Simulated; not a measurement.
# S_Cd (−2) in a 54-atom cell of CdS (F-43m), part 2 of 2

One charge state (−2) of a antisite in CdS (F-43m), run in a cell of 54 host atoms with 1 Cd taken out and 1 S put in.

Plane-wave PAW DFT, r2SCAN; relaxation and single points of a defect supercell at fixed charge in a uniform background.

So far: The starting structure; Relaxing the atoms, r2SCAN.

### 2. Relaxing the atoms, r2SCAN (continued)

Level of this step: plane-wave PAW DFT, r2SCAN; relaxation of all atoms of a defect supercell at fixed charge in a uniform background; PAW set soft_1.

Relaxation path:

```csv
step,energy less that of the first step (eV),largest force component (eV/Å)
1,0.0000,0.9116
2,-0.8765,0.2391
3,-0.9619,0.1035
4,-1.0140,0.3406
5,-1.1663,0.6007
6,-1.4133,0.5109
7,-1.5934,0.3513
8,-1.7205,0.2171
9,-1.7866,0.0584
10,-1.7889,0.0420
11,-1.7861,0.1485
12,-1.7963,0.0240
13,-1.8026,0.0224
14,-1.8123,0.0812
15,-1.8208,0.1928
16,-1.8411,0.0943
17,-1.8470,0.0354
18,-1.8477,0.0229
19,-1.8484,0.0045
```

Relaxation step 11 was tried and not accepted.

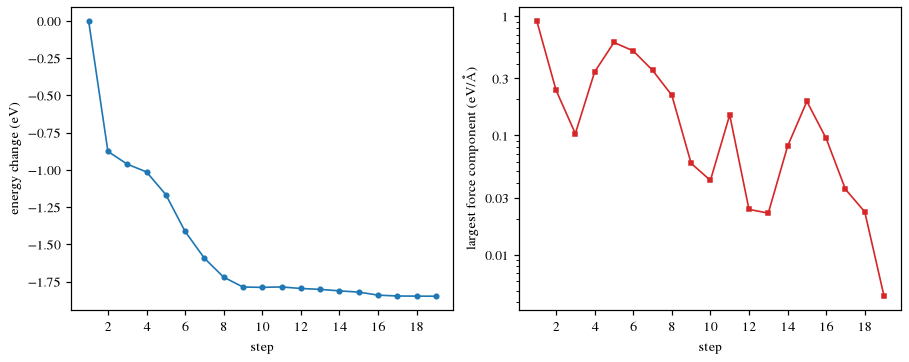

Energy and largest force along the relaxation.

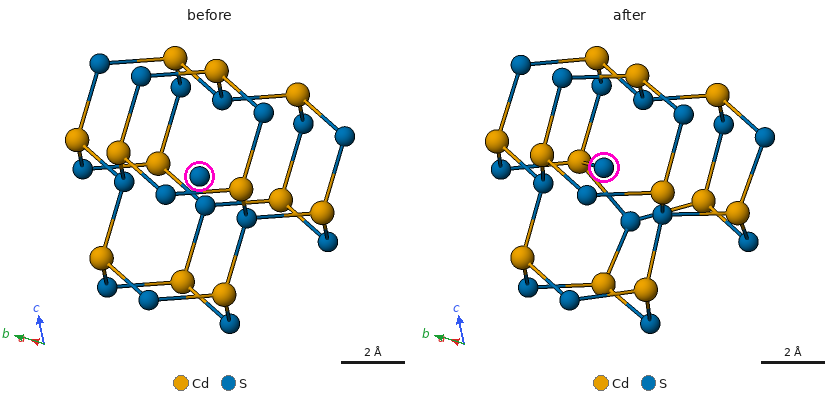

Before and after: the atoms that start within 5 Å of the centre. S47, which moves most, is ringed if it is among them.

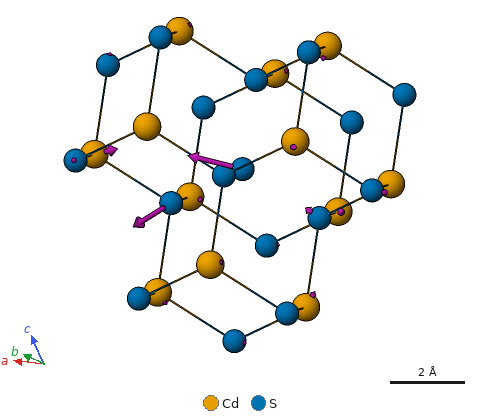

Displacements in the relaxation from the typed sites near the centre, scaled, the mean shift taken out; the longest in the cell stands for 1.21 Å.

The atoms that moved most (Å, from the sites as typed, ahead of the random displacement, the mean shift of all atoms taken out):

```csv
atom,dx,dy,dz,length
S47,0.229,0.837,0.839,1.207
S40,-0.761,0.611,0.611,1.152
Cd11,0.152,-0.255,-0.255,0.392
S22,0.142,0.120,0.120,0.221
Cd41,0.105,-0.134,0.039,0.175
Cd45,0.105,0.038,-0.134,0.174
Cd27,0.048,-0.011,-0.154,0.161
Cd23,0.047,-0.153,-0.011,0.160
```

The largest force component ends at 0.0045 eV/Å, within the tolerance of 0.02 eV/Å. The energy fell by 1.85 eV, counted from the randomly displaced start.

Neighbours of S47 at the end:

```
atom  distance (Å)
Cd11         2.612
 S28         2.718
 S24         2.720
 S40         3.024
 S22         3.463
Cd53         3.556
Cd43         3.558
 S46         3.884
 S42         3.885
```

### 3. Single point on the relaxed structure

Defect states can disperse in a cell of this size, so the energy is taken again at a 2×2×2 shifted mesh, on the relaxed structure. This run also reports how far each state near the gap is spread, and the spin density at the nuclei.

The sampling is now a 2×2×2 shifted mesh.

Input file qm2_M2.point/input.yaml:

```yaml
crystal:
  checkpoint: "../qm2_M2.relax.run"
  host: checkpoint
total_charge: -2
basis:
  ecutwfc: 500
  xc_grid: 2
hamiltonian:
  xc: r2scan
  pseudopotentials: { kind: paw, paw: { folder: soft_1 } }
kpoints:
  mp_grid: { grid: [2, 2, 2], shift: [0.5, 0.5, 0.5] }
magnetization:
  spin_polarized: true
  initial_magnetization: 2
  spin_locking: { lock_magnetization: hard }
scf:
  occupations: { method: fermi_dirac, width: 0.01 }
  max_iter: 100
output:
  forces: true
  eigenvalues: true
  charged_corrections:
    epsilon: 6.49
    static_epsilon: 10.34
    defect_position: [0.666667, 0.333333, 0.666667]
  eigenstates: { localisation: true }
  populations: true
  efg: {}
checkpoint:
  read: "../qm2_M2.relax.run"
  write: "../qm2_M2.point.run"
  compress: false
  write_wavefunctions: false
  write_every: 100000
```

On the command line:

```
$ dft run input.yaml --threads 5 --pin off --max-ram 37683MiB --backend cuda --events-out ev --progress --plain --runs-dir out
```

Numbers of over 12 decimals in the logs are rounded to 6 here.

What it wrote:

```text
[...]
crystal.checkpoint: the structure is that of <dir>, a `relax` run, at its step 19: its result, under r2scan at a charge of -2 e; 54 atoms read, 0 with a starting moment; crystal.structure_sha256 for this input is
Cd: output.efg is read without spin–orbit coupling, which moves field gradients at and beside such atoms by some per cent and up to a factor of two; PAW files take it under magnetization.noncollinear and magnetization.spin_orbit
[...]
concurrent solve slots: 4 of 5 are kept, ahead of what memory takes: no pass of the eigensolver takes more rounds on 4
[...]
GPU FFT provider: cuFFT
GPU libraries: cuBLAS 13.8.2, cuFFT 12.4.0, cuSOLVER 12.3.4
Crystal: 54 atoms, lattice volume = 1371.338 Å³
Basis set: ecut = 500 eV, 34717 PW (Γ), exchange–correlation on 192×192×192 points (8 copies of the dense FFT grid, shifted against one another)
Bands: 416, of which v1, the nominal top of the filled ones, is band 345 counted from 1 (344 counted from 0)
Symmetry: 1 space group operations
[...]
k-points: 4 of 8 (time reversal used)
[...]
Stability of the state it starts from, as read at its close in the collinear treatment: not read, because the mixer in use, unlike msr1, does not test its closes by its own steps (another_mixer); its run was given moments
Starting moments: Σ|m| = 2 μB on 54 of 54 sites; this step starts from the density that it was given
[...]
GPU buffer pool allocated for 884736 grid points (all kernels)
[...]
SCF iter  11: F=-240360.751657 eV  HF=-240360.751657 eV  |F-HF|=1.75e-8  |Δ(HF+E_count)|=   1.31e-7  Δρ=7.69e-7 (↑7.27e-7 ↓7.69e-7)  dr2=2.33e-8  dr2_τ=3.52e-10  dr2_m=5.05e-10  M=2.000 μB ∫|m|=2.169 μB  ethr=7.30e-12  ⟨swp⟩=4.5  Hψ=9935  notcnv=0
SCF 1 converged in 11 iterations: F = -240360.751657 eV  dr2 = 2.33e-8
[...]
this state was not tested for a lower state beside it, because the mixer in use, unlike msr1, does not test its closes by its own steps (another_mixer; see scf.mixing.algorithm and scf.lower_state_search)
SCF converged after 11 iterations
Magnetization: 2.0000 μB (346.0000 up, 344.0000 down)
Absolute magnetization: 2.1716 μB (∫|ρ↑−ρ↓|, with the PAW one-centre terms)
[...]
Per-site moments (μB) at R_I (Å): [(-7.668324215496907e-5, 1.044178), (0.018928, 1.036800), (3.67780125486549e-5, 1.051158), [... 51 left out ...]
Free energy (F): -240360.751657 eV
[...]
Internal energy: -240360.751657 eV  (E = F + TS)
E sigma→0 (E₀):  -240360.751657 eV
Fermi energy:    7.902049 (↑ 7.906251, ↓ 7.577703) eV
[...]
--- Forces (eV/Å), atoms counted from 1 ---
  atom   1  Cd     0.01742625     0.01935844     0.02241898
  atom   2  S     -0.02364020    -0.01917675     0.00454062
  [... 8 atoms left out ...]
  atom  11  Cd    -0.00096310     0.01434783     0.01325684
  [... 10 atoms left out ...]
  atom  22  S     -0.04714690    -0.04530021    -0.04507619
  [... 1 atom left out ...]
  atom  24  S      0.02188351    -0.01252850    -0.08250055
  atom  25  Cd     0.02044012     0.00858149     0.03056071
  [... 2 atoms left out ...]
  atom  28  S      0.02234808    -0.08452380    -0.01111904
  [... 6 atoms left out ...]
  atom  35  Cd     0.02027325     0.03087138     0.00882078
  [... 4 atoms left out ...]
  atom  40  S      0.01905426    -0.01515401    -0.01490339
  atom  41  Cd     0.02566322     0.03049497     0.02942797
  [... 3 atoms left out ...]
  atom  45  Cd     0.02648535     0.03026187     0.03066837
  [... 1 atom left out ...]
  atom  47  S     -0.06692105     0.03593046     0.03219256
  [... 7 atoms left out ...]
  max |Σ_I F_I| component: 2.91e-3 eV/Å
--- PAW observables at the nuclei: V_zz in 10²¹ V/m², potentials from the cell's mean, atoms counted from 1 ---
  [... 20 lines on atoms farther from the defect left out ...]
  atom  11  Cd V_zz =    -4.159189   η = 0.3723   by run symmetry: allowed
            electrostatic potential = -7704.291122 V   contact ρ = 1092704.445551 e/Å³   contact ρ_s (e/Å³): all electrons -1.533073, valence -1.479633
  [... 20 lines on atoms farther from the defect left out ...]
  atom  22  S  V_zz =    -5.239830   η = 0.1407   by run symmetry: allowed
[...]
atom  24  S  V_zz =    -3.780904   η = 0.5829   by run symmetry: allowed
[...]
atom  25  Cd V_zz =    -3.527870   η = 0.8378   by run symmetry: allowed
[...]
atom  28  S  V_zz =    -3.783985   η = 0.5844   by run symmetry: allowed
[...]
atom  35  Cd V_zz =    -3.513352   η = 0.8371   by run symmetry: allowed
[...]
atom  40  S  V_zz =    -6.337599   η = 0.3768   by run symmetry: allowed
[...]
atom  41  Cd V_zz =    -7.439213   η = 0.4192   by run symmetry: allowed
[...]
atom  45  Cd V_zz =    -7.430480   η = 0.4215   by run symmetry: allowed
[...]
atom  47  S  V_zz =   -17.675723   η = 0.1041   by run symmetry: allowed
[...]
--- Charged-cell corrections in eV (Makov–Payne, q = -2.000 e, ε = 6.490 of the electrons, 10.340 with the ions) ---
[...]
E_corr1          = +1.153618  (monopole, q²α_M/2εL)
  F Makov-Payne    = n/a  (the rows are of the electrons' constant alone; dft place-levels tells what screens the charge)
[...]
--- Band table (eV; the first three rows and the last of 8) ---
[...]
[... further k-points left out ...]
--- Löwdin populations: 54 sites ---
  site symbol       q [e]    m [muB]
     0     Cd     18.7135    -0.0001
     1      S      7.1163     0.0182
  [... 8 atoms left out ...]
    10     Cd     18.7013    -0.0064
  [... 10 atoms left out ...]
    21      S      7.0403     0.0018
  [... 1 atom left out ...]
    23      S      6.9485     0.2209
    24     Cd     18.7140     0.0100
  [... 2 atoms left out ...]
    27      S      6.9482     0.2213
  [... 6 atoms left out ...]
    34     Cd     18.7139     0.0100
  [... 4 atoms left out ...]
    39      S      7.0414     0.2051
    40     Cd     18.7241     0.0000
  [... 3 atoms left out ...]
    44     Cd     18.7241     0.0000
  [... 1 atom left out ...]
    46      S      6.4292     1.2341
  [... 7 atoms left out ...]
  spilling = 0.007388 (of n_electrons = 690.000000)
```

Elapsed: 28 s, on 1 × NVIDIA H100 80GB HBM3 with 5 threads of AMD EPYC 7R13 (Zen 3), shared host; peak memory 3.9 GiB; 1.7 min of CPU time.

Under r2SCAN at a 2×2×2 shifted mesh the largest force component on this structure is 0.08 eV/Å.

States next to the filling edge at the first k-point, on the run's own zero (eigenstates.tsv). The participation number counts the atoms that a state is spread over, of 54; bands count from 0.

| spin | band | energy (eV) | occupation | participation | largest share on | share |
| --- | --- | --- | --- | --- | --- | --- |
| down | 338 | 5.884 | 1.00 | 20.7 | S40 | 0.13 |
| down | 339 | 5.905 | 1.00 | 13.7 | S40 | 0.15 |
| down | 340 | 6.084 | 1.00 | 31.5 | S4 | 0.08 |
| down | 341 | 6.139 | 1.00 | 23.4 | S40 | 0.13 |
| down | 342 | 6.196 | 1.00 | 6.2 | S40 | 0.36 |
| down | 343 | 6.911 | 1.00 | 3.8 | S47 | 0.49 |
| down | 344 | 8.207 | 0.00 | 51.5 | Cd3 | 0.03 |
| down | 345 | 8.580 | 0.00 | 3.4 | S47 | 0.51 |
| down | 346 | 8.785 | 0.00 | 4.4 | S47 | 0.43 |
| down | 347 | 9.370 | 0.00 | 48.2 | Cd49 | 0.03 |
| down | 348 | 9.663 | 0.00 | 40.4 | Cd13 | 0.07 |
| up | 340 | 5.951 | 1.00 | 10.0 | S22 | 0.20 |
| up | 341 | 6.064 | 1.00 | 31.1 | S22 | 0.08 |
| up | 342 | 6.076 | 1.00 | 28.7 | S40 | 0.10 |
| up | 343 | 6.602 | 1.00 | 5.2 | S47 | 0.39 |
| up | 344 | 7.194 | 1.00 | 4.1 | S47 | 0.41 |
| up | 345 | 7.539 | 1.00 | 4.7 | S47 | 0.36 |
| up | 346 | 8.210 | 0.00 | 51.4 | Cd3 | 0.03 |
| up | 347 | 9.359 | 0.00 | 48.3 | Cd49 | 0.03 |
| up | 348 | 9.655 | 0.00 | 41.1 | Cd13 | 0.07 |
| up | 349 | 9.715 | 0.00 | 34.7 | Cd49 | 0.07 |
| up | 350 | 9.721 | 0.00 | 36.2 | Cd1 | 0.05 |

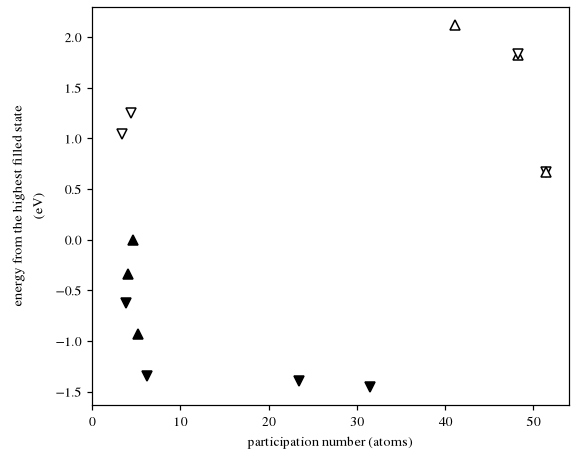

States next to the filling edge at the first k-point: energy against spread. Filled marks are occupied, open marks empty; triangles up and down are the spins.

Under r2SCAN at the first k-point of a 2×2×2 shifted mesh, the highest filled state is spin up, spread over 5 of 54 atoms, and the lowest empty one, 0.67 eV above it, is spin down, spread over 51 of 54 atoms.

Löwdin populations of the atoms near the centre, and their excess over far atoms of the same element, which can also hold differences between inequivalent host sites (the log counts sites from 0):

| atom | distance from the centre (Å) | electrons | excess |
| --- | --- | --- | --- |
| S47 | 1.20 | 6.429 | -0.695 |
| S22 | 2.33 | 7.040 | -0.084 |
| S24 | 2.58 | 6.948 | -0.176 |
| S28 | 2.58 | 6.948 | -0.176 |
| S40 | 3.69 | 7.041 | -0.083 |
| Cd11 | 3.79 | 18.701 | -0.014 |
| Cd25 | 4.03 | 18.714 | -0.001 |
| Cd35 | 4.03 | 18.714 | -0.001 |

The largest moments in the atoms' spheres: S47 0.91, S28 0.17, S24 0.17, S40 0.16, S16 0.02, S2 0.02 μB.

Isotropic hyperfine couplings from the contact spin densities (Fermi contact term with core polarisation, no dipolar part), the largest:

| atom | isotope | distance from the centre (Å) | contact spin density (e/Å³) | A (MHz) |
| --- | --- | --- | --- | --- |
| Cd11 | 111Cd | 3.79 | -1.53 | 108.1 |
| Cd35 | 111Cd | 4.03 | 1.05 | -74.4 |
| Cd25 | 111Cd | 4.03 | 1.05 | -74.1 |
| S28 | 33S | 2.58 | 2.73 | 69.4 |
| S24 | 33S | 2.58 | 2.72 | 69.2 |
| Cd51 | 111Cd | 4.16 | 0.639 | -45.1 |
| Cd37 | 111Cd | 4.16 | 0.639 | -45.0 |
| S47 | 33S | 1.20 | 1.55 | 39.4 |
| Cd53 | 111Cd | 4.16 | -0.286 | 20.2 |
| Cd43 | 111Cd | 4.16 | -0.285 | 20.1 |

From the caveats of place-levels on the r2SCAN run of this state at a 2×2×2 shifted mesh, each cut to its opening words:

- charge −2 (2 μB): it parts from the run that its charge is read beside by 2 carriers, of which the mean alone is read, by the spins about the atoms: that is narrow, but one of [...]
- charge −2 (2 μB): its alignment with the host at atomic sites is doubtful: the mean over the far sites moves by +0.1963 eV from their farther parts to their nearer, more than [...]
- charge −2 (2 μB): flagged: stability check not made

### 4. What came out

```yaml
charge: −2
total_moment: 2.00 μB, locked in the input
energy_over_the_lowest_state_of_this_charge_uncorrected: 1.42 eV
energy_gained_in_the_first_finished_relaxation_of_this_state_as_set_up: 1.85 eV, from the randomly displaced start
largest_displacement_from_the_ideal_sites: 1.21 Å
neighbours_of_s47: Cd 2.61, S 2.72, S 2.72, S 3.02, S 3.46, Cd 3.56, Cd 3.56 Å
move_of_s47_off_its_site: 1.21 Å
highest_filled_state_at_the_first_k_point: spin up, spread over 5 of 54 atoms
lowest_empty_state_at_the_first_k_point: 0.67 eV above it, spin down, spread over 51 of 54 atoms
largest_moment_in_an_atom_s_sphere: 0.91 μB on S47
largest_contact_hyperfine_coupling: 108 MHz (111Cd, Cd11)
```

In words: At charge −2 the cell relaxes by 1.85 eV from its start (a figure that depends in part on that start) in its first finished relaxation; after the last one (r2SCAN) atoms stand up to 1.21 Å from the ideal sites; at the first k-point the highest filled state is spread over 5 of 54 atoms and the lowest empty one lies 0.67 eV above it. place-levels (r2SCAN) holds charge −2 at 0 μB (lowest) and 2 μB (1.37 eV over the lowest), and puts (−1/−2) at 1.57 eV above the valence top, with a gap of 1.54 eV. Another run of this charge, with another spin or start, lies 1.42 eV lower under r2SCAN at a 2×2×2 shifted mesh, so this is not the ground state. The energy fell by 1.848 eV from the randomly displaced start; against the sites as typed, S47 ends farthest off, by 1.21 Å, once the mean shift is taken out. S47 ends 1.20 Å from where it was put, so the defect's name tells the start alone. What this leaves open: r2SCAN makes the gap too small and tends to spread out bound carriers; spin–orbit coupling, which can matter with heavy atoms, is left out.

[Logs are printed without paths, hosts, clocks, repeated set-up lines and the standing remarks that a program may print on its own settings, such as how far it seeks lower states.]

[Hosts, paths, dates, database ids (printed as entryN), source tags and the programs' standing remarks are cut or masked in the printed files.]

[A defect's name tells the site on which it was built; relaxed atoms can leave that site.]

[For some hosts the program warned that the k-mesh of the response run may be too coarse for force constants and the static dielectric constant; such warnings are not shown here.]
